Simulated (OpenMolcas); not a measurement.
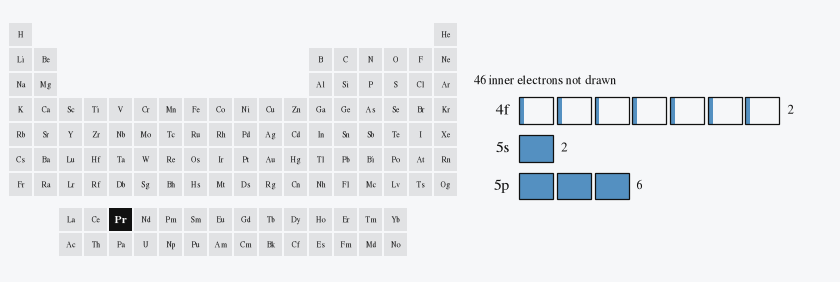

*Left, the place of praseodymium in the periodic table; right, the outer shells of the leading configuration of the lowest level: a box for each of the 2l + 1 orbitals, shaded by the share of the shell that is filled, with the electron count at the right.*

## Multiconfigurational calculation for Pr³⁺

System: Pr³⁺, among 2 point charges of −1 e at 2.71 Å, linear (D∞h), whose field is part of the energies.
Method: state-averaged CASSCF, active space 2 electrons in the shell 4f, basis ANO-RCC-VDZP, DKH2 scalar Hamiltonian, spin-orbit coupling by RASSI with atomic mean-field integrals (OpenMolcas).

### The input
```
&GATEWAY
Coord
1

Pr 0.0 0.0 0.0
Basis=ANO-RCC-VDZP
Group=XYZ
NoMove
AngMom=0.0 0.0 0.0
AMFI
XField
1 Angstrom 0
0.000000 0.000000 2.710000 -1.000000
&SEWARD
&RASSCF
FileOrb=start.orb
Symmetry=1
Spin=3
nActEl=2 0 0
Inactive=15 12
Ras2=0 7
CIRoot=21 21 1
SDav=21
CIMx=300
Iter=120 100
PrWF=0.3
OrbListing=Nothing
MaxOrb=0
>>> COPY $Project.JobIph JOB001
&RASSCF
FileOrb=start.orb
Symmetry=1
Spin=1
nActEl=2 0 0
Inactive=15 12
Ras2=0 7
CIRoot=28 28 1
SDav=28
CIMx=300
Iter=120 100
PrWF=0.3
OrbListing=Nothing
MaxOrb=0
CIOnly
>>> COPY $Project.JobIph JOB002
&RASSI
NrOfJobIphs=2 21 27
1 2 3 4 5 6 7 8 9 10 11 12 13 14 15 16 17 18 19 20 21
1 2 3 4 5 6 7 8 9 10 11 12 13 14 15 16 17 18 19 20 21 22 23 24 25 26 27
IphNames
JOB001
JOB002
EJob
SpinOrbit
DIPRint=1.0
SOCoupling=1000.0
Subsets=2
Property=9
'ANGMOM' 1 'ANGMOM' 2 'ANGMOM' 3 'MLTPL  1' 1 'MLTPL  1' 2 'MLTPL  1' 3
'AMFI' 1 'AMFI' 2 'AMFI' 3
SOProperty=3
'ANGMOM' 1 'ANGMOM' 2 'ANGMOM' 3
```

The file start.orb holds starting orbitals from an earlier step. A driver script formed the levels outside the program, from RASSI's spin-orbit matrix and the active-space energies, averaged over the components of each term or state.

### Output (extracts)
```
--- SEWARD ---
Basis set label: PR.ANO-RCC...7S6P4D2F1G.

      Electronic valence basis set:
      ------------------
      Associated Effective Charge  59.000000 au
      Associated Actual Charge     59.000000 au
      Nuclear Model: Point charge

      Shell  nPrim  nBasis  Cartesian Spherical Contaminant
         s      25       7        X
         p      22       6        X
         d      15       4                 X
         f      11       2                 X
         g       4       1                 X
                  Relativistic Douglas-Kroll-Hess integrals:
                    - DKH order of Hamiltonian: 2
                    - DKH order of Properties : 0
                  Atomic mean-field integrals
--- RASSCF ---
Wave function specifications:
      -----------------------------

      Number of closed shell electrons          54
      Number of electrons in active shells       2
      Max number of holes in RAS1 space          0
      Max nr of electrons in RAS3 space          0
      Number of inactive orbitals               27
      Number of active orbitals                  7
      Number of secondary orbitals              34
      Spin quantum number                      1.0
      State symmetry                             1
Orbital specifications:
      -----------------------

      Symmetry species                           1   2
                                                ag  au
      Frozen orbitals                            0   0
      Inactive orbitals                         15  12
      Active orbitals                            0   7
      RAS1 orbitals                              0   0
      RAS2 orbitals                              0   7
      RAS3 orbitals                              0   0
      Secondary orbitals                        21  13
      Deleted orbitals                           0   0
      Number of basis functions                 36  32
      Number of CSFs                            21
      Number of root(s) required                21
      Iter CI   SX   CI       RASSCF       Energy    max ROT     max BLB   max BLB  Level Ln srch  Step   QN
          iter iter root      energy       change     param      element    value   shift minimum  type update
 Nr of preliminary CI iterations:   1
      Total energies have been shifted. Add                -9000.00 au
        1   1    6    0  -229.57284204    0.00E+00  -8.45E-02   12  25 2 -1.94E-01*  0.25   0.00    SX    NO
        2   1    6    0  -229.62579569   -5.30E-02* -3.56E-02   13  26 1  5.76E-02*  0.46   0.00    SX    NO
        3   1    5    0  -229.63097569   -5.18E-03* -7.71E-03   12  25 2 -1.54E-02*  0.40   0.00    SX    NO
        4   1    5    0  -229.63141805   -4.42E-04*  3.24E-03   11  24 1  4.91E-03*  0.42   0.00    SX    NO
        5   1    5    0  -229.63146231   -4.43E-05* -5.02E-04   12  22 2  1.57E-03*  0.41   0.83    QN   YES
        6   1    4    0  -229.63146698   -4.66E-06*  1.66E-04   12  22 2  4.88E-04*  0.42   1.17    QN   YES
        7   1    4    0  -229.63146724   -2.63E-07*  5.47E-05   12  16 2  1.21E-04*  0.42   1.15    QN   YES
        8   1    4    0  -229.63146725   -1.30E-08*  2.25E-05   12  16 2  4.15E-05   0.42   1.24    QN   YES
        9   1    3    0  -229.63146725   -1.55E-09  -5.94E-06   12  22 2 -1.01E-05   0.42   1.22    QN   YES
      Convergence after  9 iterations
       10   1    3    0  -229.63146725   -1.42E-10  -5.94E-06   12  22 2 -1.85E-06   0.42   1.22    QN   YES
      Natural orbitals and occupation numbers for root  1
      sym 2:   0.500000   0.500000  -0.000000  -0.000000  -0.000000   0.500000   0.500000
      Natural orbitals and occupation numbers for root  2
      sym 2:   0.500000   0.500000  -0.000000   0.000000  -0.000000   0.500000   0.500000
      Natural orbitals and occupation numbers for root  3
      sym 2:   0.500000   0.000000   0.500000   0.500000   0.500000  -0.000000   0.000000
::    RASSCF root number  1 Total energy:  -9229.66215345
::    RASSCF root number  2 Total energy:  -9229.66215345
::    RASSCF root number  3 Total energy:  -9229.65987652
::    RASSCF root number  4 Total energy:  -9229.65987652
::    RASSCF root number  5 Total energy:  -9229.65829962
::    RASSCF root number  6 Total energy:  -9229.65829962
::    RASSCF root number  7 Total energy:  -9229.65749957
::    RASSCF root number  8 Total energy:  -9229.65749957
::    RASSCF root number  9 Total energy:  -9229.65719426
::    RASSCF root number 10 Total energy:  -9229.65719426
::    RASSCF root number 11 Total energy:  -9229.65712310
::    RASSCF root number 12 Total energy:  -9229.63206110
::    RASSCF root number 13 Total energy:  -9229.63176980
::    RASSCF root number 14 Total energy:  -9229.63176980
::    RASSCF root number 15 Total energy:  -9229.63115427
::    RASSCF root number 16 Total energy:  -9229.63115427
::    RASSCF root number 17 Total energy:  -9229.63077291
::    RASSCF root number 18 Total energy:  -9229.63077291
::    RASSCF root number 19 Total energy:  -9229.53563297
::    RASSCF root number 20 Total energy:  -9229.52927717
::    RASSCF root number 21 Total energy:  -9229.52927717
--- RASSCF ---
Wave function specifications:
      -----------------------------

      Number of closed shell electrons          54
      Number of electrons in active shells       2
      Max number of holes in RAS1 space          0
      Max nr of electrons in RAS3 space          0
      Number of inactive orbitals               27
      Number of active orbitals                  7
      Number of secondary orbitals              34
      Spin quantum number                      0.0
      State symmetry                             1
Orbital specifications:
      -----------------------

      Symmetry species                           1   2
                                                ag  au
      Frozen orbitals                            0   0
      Inactive orbitals                         15  12
      Active orbitals                            0   7
      RAS1 orbitals                              0   0
      RAS2 orbitals                              0   7
      RAS3 orbitals                              0   0
      Secondary orbitals                        21  13
      Deleted orbitals                           0   0
      Number of basis functions                 36  32
      Number of CSFs                            28
      Number of root(s) required                28
      Iter CI   SX   CI       RASSCF       Energy    max ROT     max BLB   max BLB  Level Ln srch  Step   QN
          iter iter root      energy       change     param      element    value   shift minimum  type update
 Nr of preliminary CI iterations:   1
        1   1    0    0 -9229.56736795    0.00E+00   0.00E+00   18  31 2 -5.00E-03*  0.00   0.00    SX    NO
      Natural orbitals and occupation numbers for root  1
      sym 2:   0.275158   0.449685   0.000000   0.275158   0.275158   0.449685   0.275158
      Natural orbitals and occupation numbers for root  2
      sym 2:   0.275158   0.449685  -0.000000   0.275158   0.275158   0.449685   0.275158
      Natural orbitals and occupation numbers for root  3
      sym 2:   0.826933   0.086534   0.826933   0.086534   0.086534   0.086534  -0.000000
::    RASSCF root number  1 Total energy:  -9229.62904917
::    RASSCF root number  2 Total energy:  -9229.62904917
::    RASSCF root number  3 Total energy:  -9229.62770098
::    RASSCF root number  4 Total energy:  -9229.62770098
::    RASSCF root number  5 Total energy:  -9229.62738527
::    RASSCF root number  6 Total energy:  -9229.62738527
::    RASSCF root number  7 Total energy:  -9229.62726880
::    RASSCF root number  8 Total energy:  -9229.62726880
::    RASSCF root number  9 Total energy:  -9229.62723035
::    RASSCF root number 10 Total energy:  -9229.56385555
::    RASSCF root number 11 Total energy:  -9229.56355507
::    RASSCF root number 12 Total energy:  -9229.56355507
::    RASSCF root number 13 Total energy:  -9229.56084993
::    RASSCF root number 14 Total energy:  -9229.56084993
::    RASSCF root number 15 Total energy:  -9229.54892403
::    RASSCF root number 16 Total energy:  -9229.54892403
::    RASSCF root number 17 Total energy:  -9229.54596551
::    RASSCF root number 18 Total energy:  -9229.54596551
::    RASSCF root number 19 Total energy:  -9229.54321740
::    RASSCF root number 20 Total energy:  -9229.54321740
::    RASSCF root number 21 Total energy:  -9229.54083039
::    RASSCF root number 22 Total energy:  -9229.54083039
::    RASSCF root number 23 Total energy:  -9229.53896450
::    RASSCF root number 24 Total energy:  -9229.53896450
::    RASSCF root number 25 Total energy:  -9229.53776589
::    RASSCF root number 26 Total energy:  -9229.53776589
::    RASSCF root number 27 Total energy:  -9229.53735021
::    RASSCF root number 28 Total energy:  -9229.37491274
--- RASSI ---
SPIN-FREE ENERGIES:
  (Shifted by EMIN (a.u.) =      -9229.6621534477)

 SF State       Relative EMIN(au)   Rel lowest level(eV)    D:o, cm**(-1)      L_eff

     1             0.0000000000        0.0000000000              0.0000         5.0
     2             0.0000000000        0.0000000000              0.0000         5.0
     3             0.0022769238        0.0619582536            499.7270         5.0
     4             0.0022769238        0.0619582536            499.7270         5.0
     5             0.0038538237        0.1048678846            845.8165         5.0
     6             0.0038538237        0.1048678846            845.8165         5.0
     7             0.0046538815        0.1266385657           1021.4089         5.0
     8             0.0046538815        0.1266385657           1021.4089         5.0
     9             0.0049591858        0.1349463193           1088.4155         5.0
    10             0.0049591858        0.1349463193           1088.4155         5.0
    11             0.0050303513        0.1368828325           1104.0345         5.0
    12             0.0300923478        0.8188544978           6604.5069         3.0
    13             0.0303836455        0.8267811123           6668.4394         3.0
    14             0.0303836455        0.8267811123           6668.4394         3.0
    15             0.0309991765        0.8435305662           6803.5328         3.0
    16             0.0309991765        0.8435305662           6803.5328         3.0
    17             0.0313805380        0.8539079408           6887.2320         3.0
    18             0.0313805380        0.8539079408           6887.2320         3.0
    22             0.0331042821        0.9008134069           7265.5501         4.0
    23             0.0331042821        0.9008134069           7265.5501         4.0
    24             0.0344524656        0.9374993485           7561.4422         4.0
    25             0.0344524656        0.9374993485           7561.4422         4.0
    26             0.0347681800        0.9460903748           7630.7335         4.0
    27             0.0347681800        0.9460903748           7630.7335         4.0
    28             0.0348846437        0.9492595140           7656.2943         4.0
    29             0.0348846437        0.9492595140           7656.2943         4.0
    30             0.0349230947        0.9503058175           7664.7333         4.0
    31             0.0982979013        2.6748221584          21573.8956         2.0
    32             0.0985983772        2.6829985245          21639.8425         2.0
    33             0.0985983772        2.6829985245          21639.8425         2.0
    34             0.1013035216        2.7566092543          22233.5531         2.0
    35             0.1013035216        2.7566092543          22233.5531         2.0
    36             0.1132294159        3.0811293706          24850.9843         6.0
    37             0.1132294159        3.0811293706          24850.9843         6.0
    38             0.1161879413        3.1616349483          25500.3056         6.0
    39             0.1161879413        3.1616349483          25500.3056         6.0
    40             0.1189360495        3.2364147804          26103.4456         6.0
    41             0.1189360495        3.2364147804          26103.4456         6.0
    42             0.1213230581        3.3013685944          26627.3335         6.0
    43             0.1213230581        3.3013685944          26627.3335         6.0
Eigenvalues of complex Hamiltonian:
   -----------------------------------
  (Shifted by EMIN (a.u.) =      -9229.6621534477)

 SO State       Relative EMIN(au)   Rel lowest level(eV)    D:o, cm**(-1)     J-value

     1            -0.0118026455        0.0000000000              0.0000         1.6
     2            -0.0118026455        0.0000000000              0.0000         1.6
     3            -0.0094242703        0.0647188877            521.9930         2.9
     4            -0.0094242703        0.0647188877            521.9930         2.9
     5            -0.0080050710        0.1033372686            833.4713         3.5
     6            -0.0080050710        0.1033372686            833.4713         3.5
     7            -0.0074179483        0.1193136905            962.3298         3.9
     8            -0.0074179483        0.1193136905            962.3298         3.9
     9            -0.0072770486        0.1231477651            993.2537         4.0
    10            -0.0015429270        0.2791811645           2251.7479         1.8
    11            -0.0015429270        0.2791811645           2251.7479         1.8
    12             0.0005211024        0.3353462658           2704.7500         3.3
    13             0.0005211024        0.3353462658           2704.7500         3.3
    14             0.0018783747        0.3722795262           3002.6369         4.1
    15             0.0018783747        0.3722795263           3002.6369         4.1
    16             0.0026370407        0.3929238803           3169.1448         4.6
    17             0.0026370407        0.3929238803           3169.1448         4.6
    18             0.0030056850        0.4029552027           3250.0529         4.9
    19             0.0030056850        0.4029552026           3250.0529         4.9
    20             0.0031117535        0.4058414715           3273.3322         5.0
    21             0.0090636285        0.5678002419           4579.6178         2.0
    22             0.0090636285        0.5678002419           4579.6178         2.0
    23             0.0110390384        0.6215538838           5013.1702         3.6
    24             0.0110390384        0.6215538838           5013.1702         3.6
    25             0.0124704700        0.6605051213           5327.3331         4.6
    26             0.0124704700        0.6605051213           5327.3331         4.6
    27             0.0133313021        0.6839295574           5516.2639         5.3
    28             0.0133313021        0.6839295574           5516.2639         5.3
    29             0.0137825478        0.6962085786           5615.3009         5.7
    30             0.0137825478        0.6962085786           5615.3009         5.7
    31             0.0139822557        0.7016429056           5659.1317         5.9
    32             0.0139822557        0.7016429056           5659.1317         5.9
    33             0.0140362190        0.7031113224           5670.9753         6.0
    34             0.0217002558        0.9116603891           7353.0369         2.0
    35             0.0220640343        0.9215593070           7432.8771         1.8
    36             0.0220640343        0.9215593070           7432.8771         1.8
    37             0.0227106039        0.9391533600           7574.7827         1.0
    38             0.0227106039        0.9391533600           7574.7827         1.0
    39             0.0283440514        1.0924472766           8811.1815         1.6
    40             0.0283440514        1.0924472766           8811.1815         1.6
    41             0.0285371666        1.0977022087           8853.5654         3.1
Weights of the five most important spin-orbit-free states for each spin-orbit state.

 SO State  Total energy (au)           Spin-free states, spin, and weights
 -------------------------------------------------------------------------------------------------------
    1        -0.011803       2 1.0  0.4260    1 1.0  0.4260    3 1.0  0.1101   22 0.0  0.0168   23 0.0  0.0062
    2        -0.011803       1 1.0  0.4260    2 1.0  0.4260    4 1.0  0.1101   23 0.0  0.0168   22 0.0  0.0062
    3        -0.009424       3 1.0  0.3508    4 1.0  0.3508    5 1.0  0.1513    6 1.0  0.0872    8 1.0  0.0174
    4        -0.009424       4 1.0  0.3508    3 1.0  0.3508    6 1.0  0.1513    5 1.0  0.0872    7 1.0  0.0174
    5        -0.008005       8 1.0  0.3194    5 1.0  0.2665    6 1.0  0.2665    9 1.0  0.0440   10 1.0  0.0440
    6        -0.008005       7 1.0  0.3194    6 1.0  0.2665    5 1.0  0.2665   10 1.0  0.0440    9 1.0  0.0440
    7        -0.007418      10 1.0  0.4234    7 1.0  0.1914    8 1.0  0.1914   11 1.0  0.1657   28 0.0  0.0230
    8        -0.007418       9 1.0  0.4234    8 1.0  0.1914    7 1.0  0.1914   11 1.0  0.1657   29 0.0  0.0230
    9        -0.007277      11 1.0  0.4470   10 1.0  0.2626    9 1.0  0.2626   30 0.0  0.0270   13 1.0  0.0003
   10        -0.001543       2 1.0  0.7041    1 1.0  0.1757    4 1.0  0.0601    3 1.0  0.0601   38 0.0  0.0000
   11        -0.001543       1 1.0  0.7041    2 1.0  0.1757    4 1.0  0.0601    3 1.0  0.0601   39 0.0  0.0000
   12         0.000521       4 1.0  0.6306    5 1.0  0.1247    6 1.0  0.1247    2 1.0  0.0597    1 1.0  0.0597
```

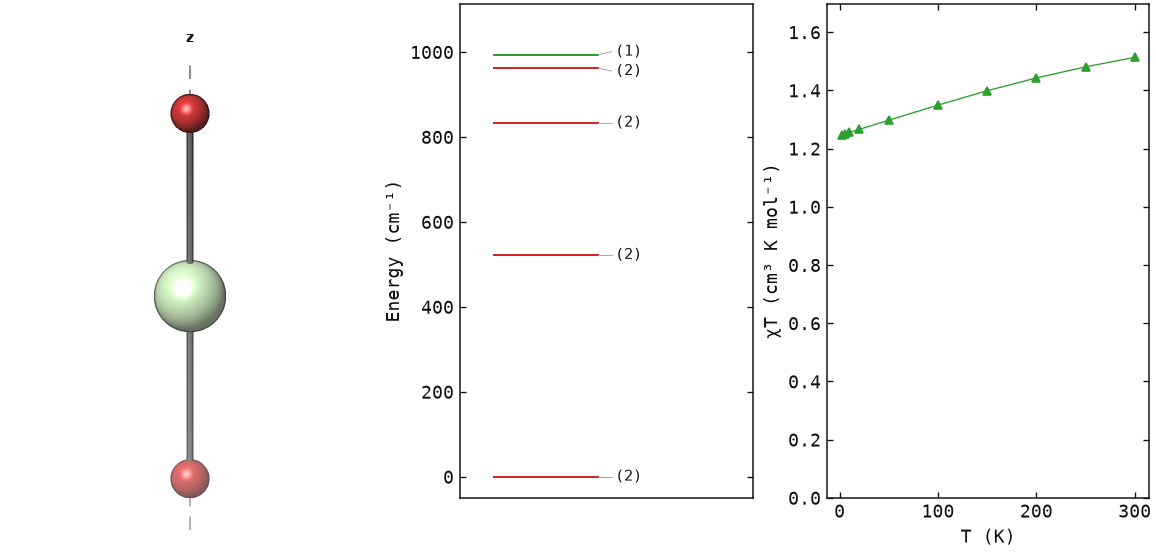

*Pr³⁺ (4f²) among 2 point charges of −1 e at 2.71 Å, arranged as: linear (D∞h), with its levels and susceptibility. Labels give the representation in O, Td, D4 or D3 as the site allows (double group for half-integer spin) where it could be assigned and, in brackets, the degeneracy; spin-free states, where drawn, share the zero of the spin-orbit levels. Powder susceptibility by Van Vleck's formula.*

The ground level is doubly degenerate, 98 % from states of spin multiplicity 3 (of the 28 states of multiplicity 1, 27 enter the spin-orbit step), effective J = 4.01, with |mJ| = 4 the largest share (100 %). Its principal g values are 0.00, 0.00 and 6.31, easy-axis. The next level lies at 522 cm⁻¹. The lowest J multiplet spreads over 993 cm⁻¹. χT is 1.25 cm³ K mol⁻¹ at 2 K and 1.51 at 300 K, an effective moment of 3.48 μB.

### Results in brief

| quantity | value |
| --- | --- |
| outcome | converged |
| energy of the lowest spin-free term | −9229.66215 hartree |
| energy of the lowest spin-orbit level | −9229.67396 hartree |
| largest spread among components of a term | 0.0 cm⁻¹ |
| hardware | 1 CPU thread, shared host |
| wall time | 5.9 s |

### Remarks

Without dynamic correlation the splittings between terms come out too large, often by 20 to 50 %. Limits: point charges have no covalency.
